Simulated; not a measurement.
System: EuCuSb, space group P6_3/mmc.

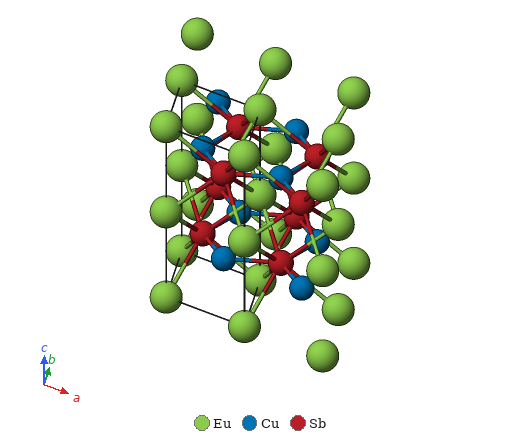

The structure (europium green, copper blue, antimony red). Bonds to atoms that aren't drawn are left out. 2×2×1 cells are drawn. Some periodic images of atoms are drawn too.

Symmetry: P6_3/mmc, No. 194, hexagonal system. Conventional cell: a = 4.474 Å, b = 4.474 Å, c = 8.570 Å, α = 90.00°, β = 90.00°, γ = 120.00°. Nearest to Eu lie 6 Cu at 3.36 Å and 6 Sb at 3.36 Å. Nearest to Cu lie 3 Sb at 2.58 Å and 6 Eu at 3.36 Å. Sb has 3 Cu at 2.58 Å and 6 Eu at 3.36 Å nearest. Farther neighbours are not listed.

```
Eu Cu Sb
1.0
     4.47384    0.00000    0.00000
    -2.23692    3.87446    0.00000
     0.00000    0.00000    8.57021
Eu Cu Sb
2 2 2
Direct
  0.00000 0.00000 0.00000
  0.00000 0.00000 0.50000
  0.33333 0.66667 0.75000
  0.66667 0.33333 0.25000
  0.33333 0.66667 0.25000
  0.66667 0.33333 0.75000
```

Method: PBEsol with U = 4.8 eV on Eu f; plane-wave spin-polarised DFT, collinear, default PAW files, self-consistent single point. Run with cutoff 420 eV, 12×12×6 k-mesh, Fermi-Dirac occupations, smearing width 0.05 eV, initial order antiferro +-, supercell matrix ([1, 0, 0], [0, 1, 0], [0, 0, 1]), start orbitals atoms, PAW set soft 2, starting moments 7 -7 0 0 0 0 μB. Functional: PBEsol with U = 4.8 eV on Eu f. The cell is a computed entry of a database, at its computed volume; whether it is the phase that this substance takes at low temperature was not checked, so the results belong to this structure alone. The 4f shell is half filled, so it carries no orbital moment to first order.

Q: Predict the site moment.

By Hund's rule a half-filled 4f shell holds seven parallel spins, so Eu carries about 7 μB. Opposed moments of equal size cancel, so the cell has no net moment. Symmetry leaves 3 kinds of site among the 6 atoms, and equivalent atoms carry values of equal size. Of the site moment by atom, the largest in size is 6.94 μB, on Eu1.

Site moment by atom:

```tsv
atom	site moment (μB)
Eu1	6.94
Eu2	-6.94
Cu3	0.00
Cu4	0.00
Sb5	0.00
Sb6	0.00
```

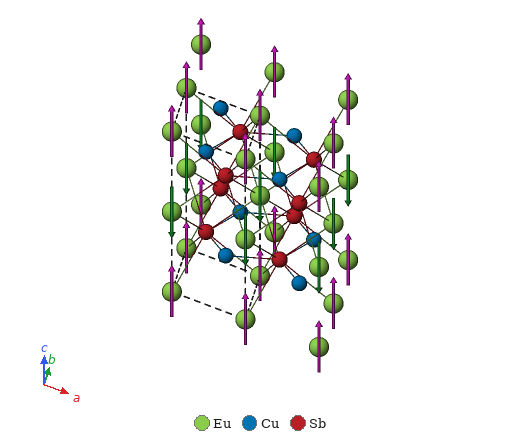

Site moment as arrows, the longest 6.94 μB. Up and down stand for the sign. Arrows give size and sign along the axis of quantisation, drawn up and down the page. The two directions have two colours.

Cost of the run (SCF, PBEsol+U, spin-polarised, EuCuSb, 6 atoms, k-mesh 12×12×6, cutoff 420 eV): 89 s of wall time on 4 threads of Arm Neoverse V2, shared host.

[Logs and program files are shortened in this print: banners, set-up blocks, solver, clock and traceback lines can be left out without a mark of their own.]

[Logs are printed without paths, hosts, clocks, repeated set-up lines and the standing remarks that a program may print on its own settings, such as how far it seeks lower states.]

[Hosts, paths, dates, database ids (printed as entryN), source tags and the programs' standing remarks are cut or masked in the printed files.]

[Where a cell is said to come from a database of computed structures, the database is the Materials Project.]
